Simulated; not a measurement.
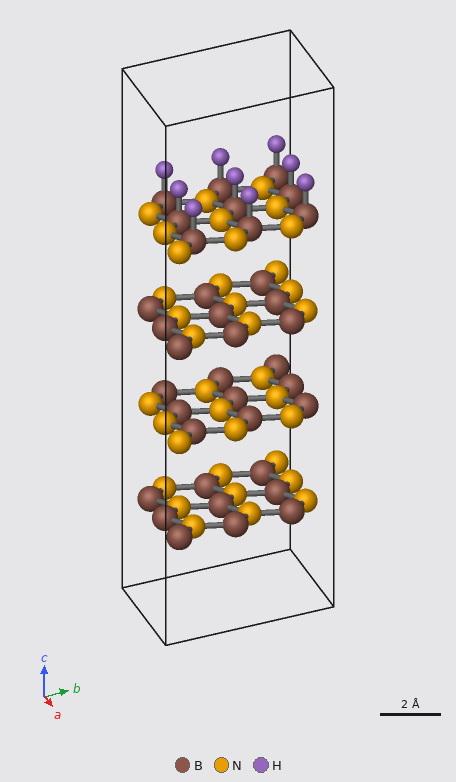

The structure as given in the input (ball-and-stick view of the 3 × 3 repeat of the cell, with the vacuum cut short, seen slightly off an axis). An atom can appear more than once, as a periodic image.

Geometry relaxation of B$_{4}$HN$_{4}$ (part 1 of 3)

B$_{4}$HN$_{4}$ (slab, 9 atoms in the cell), computed with DFT PBE+D3(BJ), scalar-relativistic, plane waves, PAW, spin-polarised.

The structure derives from an entry of the Crystallography Open Database. The input holds or restrains some coordinates. Forces given for the steps count only the free coordinates. It belongs to a series of runs on one base structure; here: H put at a top B site.

## Input file
```yaml
crystal:
  lattice:
    - [2.5064381127, 0.0, 0.0]
    - [-1.2532190563, 2.1706390786, 0.0]
    - [0.0, 0.0, 28.925271178]
  atoms:
    - { symbol: B, position: [0.6666666667, 0.3333333333, 0.2938606849] }
    - { symbol: "N", position: [0.3333333333, 0.6666666667, 0.2938606849] }
    - { symbol: B, position: [0.3333333333, 0.6666666667, 0.4082389981] }
    - { symbol: "N", position: [0.6666666667, 0.3333333333, 0.4082389981] }
    - { symbol: B, position: [0.6666666667, 0.3333333333, 0.5226173113] }
    - { symbol: "N", position: [0.3333333333, 0.6666666667, 0.5226173113] }
    - { symbol: B, position: [0.3333333333, 0.6666666667, 0.6369956245] }
    - { symbol: "N", position: [0.6666666667, 0.3333333333, 0.6369956245] }
    - { symbol: H, position: [0.3333333333, 0.6666666667, 0.677098965], spin: 1.0 }
basis:
  ecutwfc: 420
kpoints:
  mp_grid: { grid: [12, 12, 1] }
hamiltonian:
  xc: pbe
  dispersion: d3bj
scf:
  occupations: { method: gaussian, width: 0.05 }
output:
  forces: true
  eigenvalues: true
  populations: true
  write_density: true
  write_potential: true
  elf: true
  volumetric_format: npy
magnetization:
  spin_polarized: true
relax:
  adjacent_minimum: "off"
  f_tol: 0.03
  max_steps: 70
  constraints: [{ sites: [0, 1, 2, 3] }]
efield:
  axis: 3
  dipole_correction: true
  ramp_width: 0.04
```

Machine: 2 threads of Arm Neoverse V1, 24 GiB of memory available, shared host.

Launch command:
```bash
dft run input.yaml --threads 2 --pin off --max-ram 5120MiB --backend cpu --events-out ev --progress --plain --runs-dir out
```

## Log
```
Engine: dft, aarch64-unknown-linux-gnu
Pseudopotentials: kind: paw
Pseudopotential: B, paw, valence charge 3, recommended cutoff 420 eV (normal), B.paw
Pseudopotential: N, paw, valence charge 5, recommended cutoff 420 eV (normal), N.paw
Pseudopotential: H, paw, valence charge 1, recommended cutoff 420 eV (normal), H.paw
Functional definition: PBE
  parameter kappa = 0.804
  parameter beta = 0.06672455060314922
  exchange = pbe_x(kappa = kappa, mu = beta*pi^2/3)
  correlation = pbe_c(beta = beta)
Crystal: 9 atoms, lattice volume = 157.370 Å³
Basis set: ecut = 420 eV, 3091 PW (Γ), exchange–correlation on 36×36×400 points (8 copies of the dense FFT grid, shifted against one another)
Bands: 26, of which v1, the nominal top of the filled ones, is band 17 counted from 1 (16 counted from 0)
Symmetry: 6 space group operations
k-points: 19 of 144 (time reversal used)
Non-local potential: B, projectors of the file, l = 0: 2, l = 1: 2, l = 2: 1
Non-local potential: N, projectors of the file, l = 0: 2, l = 1: 2, l = 2: 1
Non-local potential: H, projectors of the file, l = 0: 2, l = 1: 1
PAW form: soft (Blöchl's): semilocal exchange-correlation on the pseudo side does not see the compensation charge
PAW one-centre angular grid: B, 110 points (default); XC on 64 Gauss nodes
PAW one-centre angular grid: N, 110 points (default); XC on 64 Gauss nodes
PAW one-centre angular grid: H, 110 points (default); XC on 64 Gauss nodes
Starting moments: Σ|m| = 1 μB on 1 of 9 sites
Initial wavefunctions: pseudopotential atomic-orbital guess
Functional: x = pbe(κ = 0.804, μ = 0.2195149727645171), c = pbe(β = 0.06672455060314922)
SCF iter   1: F=—  HF=-2190.279133 eV  |F-HF|=—  |Δ(HF+E_count)|=         —  Δρ=5.67e-2 (↑5.67e-2 ↓5.50e-2)  dr2=1.98e1  dr2_m=1.43e-1  M=0.448 μB ∫|m|=0.462 μB  β_m=0.30  ethr=3.10e-3  p=0.000 e·Å  D=3.31e-7 V/Å  ΔV_dip=-0.00 eV  dr2_dipole=1.12e-2  V_vac-E_F(+/−)=8.82/8.82 eV  ⟨swp⟩=8.4  Hψ=5994  notcnv=0  defer=13
efield: sawtooth ramp at fractional position 0.9655 (placed from the atoms, in the widest stretch of the axis that holds none; the zero of the levels goes with the place), width 0.0400; the density the first Hamiltonian is built on has a dipole p = 0.000 e·Å; the dipole correction subtracts the counter field D = 3.31e-7 V/Å, which shifts the + side's vacuum level by -0.00 eV against the − side's; the planar-averaged density in the ramp window peaks in size at 1.7e-6 e/Å³
preconditioner: auto → LDOS  [metal: Δε(μ)=0.051 eV  Ē_g=17.399 eV  σ=0.050 eV  W_gap=0.49  n_scr=18 (ndim 8)  ℏωp=17.0 eV  f_vac=0.501  D(μ)=1.45/eV (n_scr^D=10)]
spin=Collinear: LDOS preconditioning applied to the charge; magnetization (m = ρ↑ − ρ↓) channel mixes plain (no charge-response kernel on spin).
SCF iter   2: F=—  HF=-2185.209709 eV  |F-HF|=—  |Δ(HF+E_count)|=    5.07e0  Δρ=2.91e-2 (↑2.84e-2 ↓2.91e-2)  dr2=4.88e0  dr2_m=1.35e-1  M=0.245 μB ∫|m|=0.280 μB  β_m=0.30  ethr=3.10e-3  p=-0.026 e·Å  D=-2.95e-2 V/Å  ΔV_dip=0.85 eV  dr2_dipole=1.54e-2  V_vac-E_F(+/−)=8.00/7.15 eV  ⟨swp⟩=3.6  Hψ=2495  notcnv=0  defer=164  κ⁻¹=1.0e0(r=1)
preconditioner: auto → Resta (q_TF=auto, 2.103 Å⁻¹)  ε∞=2.1  [insulator: Δε(μ)=0.068 eV  Ē_g=16.421 eV  σ=0.050 eV  W_gap=0.59  n_scr=18 (ndim 8)  ℏωp=17.0 eV  f_vac=0.506  D(μ)=0.76/eV (n_scr^D=8)  ε∞_Penn≈2.1  vacuum switching on, ρ_ref=2.0e-2 e/Å³]
spin=Collinear: Resta preconditioning applied to the charge; magnetization (m = ρ↑ − ρ↓) channel mixes plain (no charge-response kernel on spin).
SCF iter   3: F=—  HF=-2183.911756 eV  |F-HF|=—  |Δ(HF+E_count)|=    1.30e0  Δρ=1.74e-2 (↑1.51e-2 ↓1.74e-2)  dr2=1.07e0  dr2_m=8.50e-2  M=0.246 μB ∫|m|=0.275 μB  β_m=0.30  ethr=3.10e-3  p=-0.006 e·Å  D=-6.90e-3 V/Å  ΔV_dip=0.20 eV  dr2_dipole=1.52e-3  V_vac-E_F(+/−)=5.96/5.76 eV  ⟨swp⟩=3.6  Hψ=2300  notcnv=0  defer=155  κ⁻¹=6.2e-2(r=2)
SCF iter   4: F=—  HF=-2183.683461 eV  |F-HF|=—  |Δ(HF+E_count)|=   2.28e-1  Δρ=9.72e-3 (↑6.57e-3 ↓9.72e-3)  dr2=9.52e-2  dr2_m=6.21e-2  M=0.195 μB ∫|m|=0.224 μB  β_m=0.30  ethr=3.10e-3  p=0.014 e·Å  D=1.63e-2 V/Å  ΔV_dip=-0.47 eV  dr2_dipole=6.46e-4  V_vac-E_F(+/−)=3.98/4.45 eV  ⟨swp⟩=4.3  Hψ=2044  notcnv=0  defer=135  κ⁻¹=2.8e-3(r=3)
SCF iter   5: F=—  HF=-2183.730344 eV  |F-HF|=—  |Δ(HF+E_count)|=   4.69e-2  Δρ=5.39e-3 (↑5.19e-3 ↓5.39e-3)  dr2=7.55e-3  dr2_m=3.80e-2  M=0.181 μB ∫|m|=0.203 μB  β_m=0.30  ethr=2.89e-4  p=0.004 e·Å  D=4.63e-3 V/Å  ΔV_dip=-0.13 eV  dr2_dipole=1.31e-4  V_vac-E_F(+/−)=3.79/3.92 eV  ⟨swp⟩=3.8  Hψ=2284  notcnv=0  defer=126  κ⁻¹=1.9e-4(r=4)
SCF iter   6: F=—  HF=-2183.757150 eV  |F-HF|=—  |Δ(HF+E_count)|=   2.68e-2  Δρ=4.24e-3 (↑3.81e-3 ↓4.24e-3)  dr2=3.10e-3  dr2_m=2.22e-2  M=0.181 μB ∫|m|=0.198 μB  β_m=0.30  ethr=2.29e-5  p=0.007 e·Å  D=7.94e-3 V/Å  ΔV_dip=-0.23 eV  dr2_dipole=1.93e-5  V_vac-E_F(+/−)=3.65/3.88 eV  ⟨swp⟩=2.4  Hψ=1624  notcnv=0  defer=126  κ⁻¹=1.5e-4(r=5)
SCF iter   7: F=—  HF=-2183.773322 eV  |F-HF|=—  |Δ(HF+E_count)|=   1.62e-2  Δρ=3.02e-3 (↑2.99e-3 ↓3.02e-3)  dr2=3.70e-4  dr2_m=1.29e-2  M=0.177 μB ∫|m|=0.192 μB  β_m=0.30  ethr=9.40e-6  p=0.005 e·Å  D=5.29e-3 V/Å  ΔV_dip=-0.15 eV  dr2_dipole=2.44e-9  V_vac-E_F(+/−)=3.67/3.82 eV  ⟨swp⟩=2.8  Hψ=1809  notcnv=0  defer=126  κ⁻¹=2.9e-5(r=6)
SCF iter   8: F=—  HF=-2183.781962 eV  |F-HF|=—  |Δ(HF+E_count)|=   8.64e-3  Δρ=2.47e-3 (↑2.47e-3 ↓2.45e-3)  dr2=4.64e-5  dr2_m=8.72e-3  M=0.158 μB ∫|m|=0.171 μB  β_m=0.78  ethr=1.12e-6  p=0.004 e·Å  D=4.86e-3 V/Å  ΔV_dip=-0.14 eV  dr2_dipole=1.98e-6  V_vac-E_F(+/−)=3.63/3.77 eV  ⟨swp⟩=2.6  Hψ=1742  notcnv=0  defer=126
Mixer restart at iter 8: flushing history
spin-set hold released at iteration 8 (site moments contracting): the magnetisation degrees of freedom join the quasi-Newton model from the next iteration; the mixer history was flushed
SCF iter   9: F=—  HF=-2183.795380 eV  |F-HF|=—  |Δ(HF+E_count)|=   1.34e-2  Δρ=1.91e-3 (↑1.89e-3 ↓1.91e-3)  dr2=4.62e-5  dr2_m=5.18e-3  M=0.084 μB ∫|m|=0.101 μB  β_m=0.50  ethr=6.82e-8  p=0.004 e·Å  D=4.47e-3 V/Å  ΔV_dip=-0.13 eV  dr2_dipole=2.51e-8  V_vac-E_F(+/−)=3.66/3.79 eV  ⟨swp⟩=27.2  Hψ=14435  notcnv=0  κ⁻¹=1.0e0(r=1)
density mixer auto → broyden: no gap read (density of states about μ 0.32 of a free-electron gas's, 18 screened modes)
SCF iter  10: F=—  HF=-2183.800853 eV  |F-HF|=—  |Δ(HF+E_count)|=   5.47e-3  Δρ=7.51e-4 (↑7.26e-4 ↓7.51e-4)  dr2=1.81e-5  dr2_m=7.81e-4  M=0.083 μB ∫|m|=0.092 μB  β_m=1.20  ethr=6.82e-8  p=0.004 e·Å  D=4.46e-3 V/Å  ΔV_dip=-0.13 eV  dr2_dipole=1.61e-7  V_vac-E_F(+/−)=3.71/3.84 eV  ⟨swp⟩=15.2  Hψ=9796  notcnv=0  κ⁻¹=6.6e-1(r=2)
SCF iter  11: F=—  HF=-2183.802259 eV  |F-HF|=—  |Δ(HF+E_count)|=   1.41e-3  Δρ=3.53e-4 (↑2.74e-4 ↓3.53e-4)  dr2=1.30e-4  dr2_m=1.32e-4  M=0.066 μB ∫|m|=0.070 μB  β_m=1.20  ethr=5.49e-8  p=0.004 e·Å  D=4.33e-3 V/Å  ΔV_dip=-0.13 eV  dr2_dipole=7.14e-6  V_vac-E_F(+/−)=3.74/3.86 eV  ⟨swp⟩=18.9  Hψ=11031  notcnv=0  κ⁻¹=5.7e-2(r=3)
SCF iter  12: F=—  HF=-2183.802355 eV  |F-HF|=—  |Δ(HF+E_count)|=   9.52e-5  Δρ=3.35e-4 (↑2.55e-4 ↓3.35e-4)  dr2=1.19e-4  dr2_m=1.17e-4  M=0.064 μB ∫|m|=0.068 μB  β_m=1.20  ethr=5.49e-8  p=0.004 e·Å  D=4.61e-3 V/Å  ΔV_dip=-0.13 eV  dr2_dipole=6.06e-6  V_vac-E_F(+/−)=3.73/3.86 eV  ⟨swp⟩=2.0  Hψ=1389  notcnv=0  κ⁻¹=3.1e-4(r=4)
SCF iter  13: F=—  HF=-2183.802539 eV  |F-HF|=—  |Δ(HF+E_count)|=   1.84e-4  Δρ=2.70e-4 (↑2.05e-4 ↓2.70e-4)  dr2=8.67e-5  dr2_m=7.55e-5  M=0.059 μB ∫|m|=0.062 μB  β_m=1.20  ethr=5.49e-8  p=0.005 e·Å  D=5.40e-3 V/Å  ΔV_dip=-0.16 eV  dr2_dipole=3.94e-6  V_vac-E_F(+/−)=3.71/3.86 eV  ⟨swp⟩=2.5  Hψ=1481  notcnv=0  κ⁻¹=9.6e-5(r=5)
SCF iter  14: F=—  HF=-2183.802716 eV  |F-HF|=—  |Δ(HF+E_count)|=   1.77e-4  Δρ=1.06e-4 (↑8.37e-5 ↓1.06e-4)  dr2=1.69e-5  dr2_m=1.18e-5  M=0.046 μB ∫|m|=0.048 μB  β_m=1.20  ethr=5.49e-8  p=0.007 e·Å  D=7.52e-3 V/Å  ΔV_dip=-0.22 eV  dr2_dipole=6.69e-7  V_vac-E_F(+/−)=3.64/3.86 eV  ⟨swp⟩=15.9  Hψ=9250  notcnv=0  κ⁻¹=5.5e-5(r=6)
SCF iter  15: F=—  HF=-2183.802727 eV  |F-HF|=—  |Δ(HF+E_count)|=   1.15e-5  Δρ=2.76e-5 (↑2.76e-5 ↓2.46e-5)  dr2=1.14e-6  dr2_m=5.50e-7  M=0.037 μB ∫|m|=0.039 μB  β_m=1.20  ethr=5.11e-8  p=0.008 e·Å  D=8.94e-3 V/Å  ΔV_dip=-0.26 eV  dr2_dipole=4.14e-9  V_vac-E_F(+/−)=3.60/3.86 eV  ⟨swp⟩=17.6  Hψ=9088  notcnv=0  κ⁻¹=5.5e-5(r=7)
SCF iter  16: F=—  HF=-2183.802739 eV  |F-HF|=—  |Δ(HF+E_count)|=   1.19e-5  Δρ=4.08e-5 (↑2.87e-5 ↓4.08e-5)  dr2=3.07e-6  dr2_m=1.60e-6  M=0.038 μB ∫|m|=0.040 μB  β_m=1.20  ethr=3.44e-9  p=0.008 e·Å  D=8.68e-3 V/Å  ΔV_dip=-0.25 eV  dr2_dipole=1.86e-7  V_vac-E_F(+/−)=3.61/3.86 eV  ⟨swp⟩=15.7  Hψ=8227  notcnv=0  κ⁻¹=1.7e-5(r=8)
SCF iter  17: F=—  HF=-2183.802742 eV  |F-HF|=—  |Δ(HF+E_count)|=   2.49e-6  Δρ=1.38e-5 (↑7.18e-6 ↓1.38e-5)  dr2=1.24e-6  dr2_m=4.71e-8  M=0.033 μB ∫|m|=0.034 μB  β_m=1.20  ethr=3.44e-9  p=0.008 e·Å  D=9.50e-3 V/Å  ΔV_dip=-0.27 eV  dr2_dipole=7.04e-8  V_vac-E_F(+/−)=3.58/3.86 eV  ⟨swp⟩=16.4  Hψ=8610  notcnv=0  κ⁻¹=2.9e-5(r=8)
SCF iter  18: F=—  HF=-2183.802742 eV  |F-HF|=—  |Δ(HF+E_count)|=   5.21e-7  Δρ=4.73e-6 (↑4.73e-6 ↓4.64e-6)  dr2=7.44e-9  dr2_m=2.86e-8  M=0.034 μB ∫|m|=0.035 μB  β_m=1.20  ethr=3.44e-9  p=0.008 e·Å  D=9.27e-3 V/Å  ΔV_dip=-0.27 eV  dr2_dipole=4.87e-14  V_vac-E_F(+/−)=3.59/3.86 eV  ⟨swp⟩=14.5  Hψ=7686  notcnv=0  κ⁻¹=1.3e-5(r=8)
SCF iter  19: F=—  HF=-2183.802742 eV  |F-HF|=—  |Δ(HF+E_count)|=   1.28e-7  Δρ=2.80e-6 (↑2.80e-6 ↓2.26e-6)  dr2=7.04e-9  dr2_m=7.50e-9  M=0.033 μB ∫|m|=0.034 μB  β_m=1.20  ethr=2.25e-11  p=0.008 e·Å  D=9.33e-3 V/Å  ΔV_dip=-0.27 eV  dr2_dipole=2.14e-10  V_vac-E_F(+/−)=3.59/3.86 eV  ⟨swp⟩=11.6  Hψ=6665  notcnv=0  κ⁻¹=1.4e-5(r=8)
SCF iter  20: F=-2183.802742 eV  HF=-2183.802742 eV  |F-HF|=1.32e-8  |Δ(HF+E_count)|=   7.31e-8  Δρ=1.19e-6 (↑1.19e-6 ↓8.96e-7)  dr2=2.95e-9  dr2_m=1.08e-9  M=0.033 μB ∫|m|=0.034 μB  ethr=2.13e-11  p=0.008 e·Å  D=9.36e-3 V/Å  ΔV_dip=-0.27 eV  dr2_dipole=3.77e-11  V_vac-E_F(+/−)=3.59/3.86 eV  ⟨swp⟩=11.4  Hψ=6625  notcnv=0
SCF 1 converged in 20 iterations: F = -2183.802742 eV  dr2 = 2.95e-9
  greatest PAW one-centre occupation: 0.803 electrons in one spin orbital (limit 2), on the N atom at site 7 (counted from 0), in its partial waves of l = 0
relax step   1: F+E_penalty+E_count = -2183.80274225 eV  Δ(F+E_penalty+E_count) = +0.000e0 eV  max|allowed force component| = 3.172e0 eV/Å  Δτ_max = 0.0000 Å  (20 SCF iters, dr2 threshold 2.25e-5 eV, accepted)
Initial density: handed on by an earlier stage of this run
Starting moments: Σ|m| = 1 μB on 1 of 9 sites; this step starts from the density that it was given
Initial wavefunctions: those handed on with the density
iter 1 solved again at ethr=1.82e-3 eV; its pass at ethr=3.10e-3 eV (dr2=6.00e-1 eV) is discarded
```

Cost: the PBE+D3(BJ) relaxation behind this (9 atoms in its input) took 2.7 min of wall time on 2 threads of Arm Neoverse V1. The machine was shared, so the time is rough. The program was a development build.
